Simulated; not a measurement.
# ZnCdS₂: crystal structure

ZnCdS₂, tetragonal, space group P4̄m2 (No. 115), a = 3.928 Å and c = 5.654 Å. The picture shows the structure after relaxing cell and atoms with PBEsol.

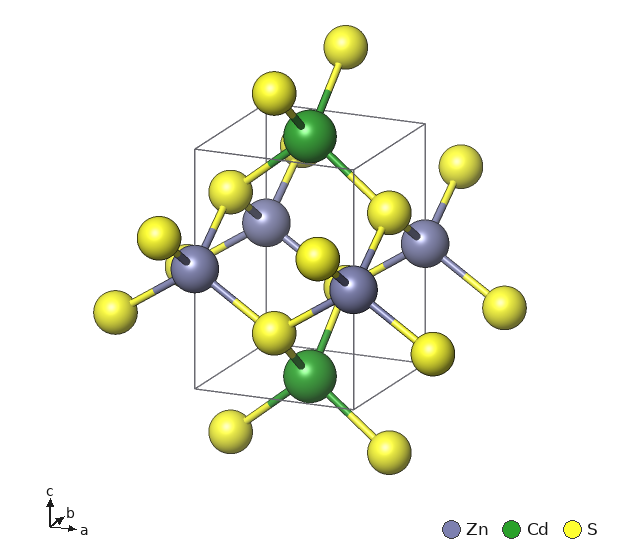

Thin lines mark the conventional cell. Atoms beyond the cell are drawn where they complete the neighbours of those inside.

## Exercises

1. By how many S atoms is Zn surrounded, and in which shape?
2. By how many S atoms is Cd surrounded, and in which shape?

## Answers

1. Four S, at the corners of a tetrahedron, 2.34 Å away.
2. Four S, at the corners of a tetrahedron, 2.51 Å away.

Whether ZnCdS₂ takes this structure at room conditions isn't tested here.

Measured cost: 25 s on 2 threads of Arm Neoverse V2, shared host (cell relaxation, PBEsol, ZnCdS2, 4 atoms, k-mesh 8×8×6, cutoff 420 eV).
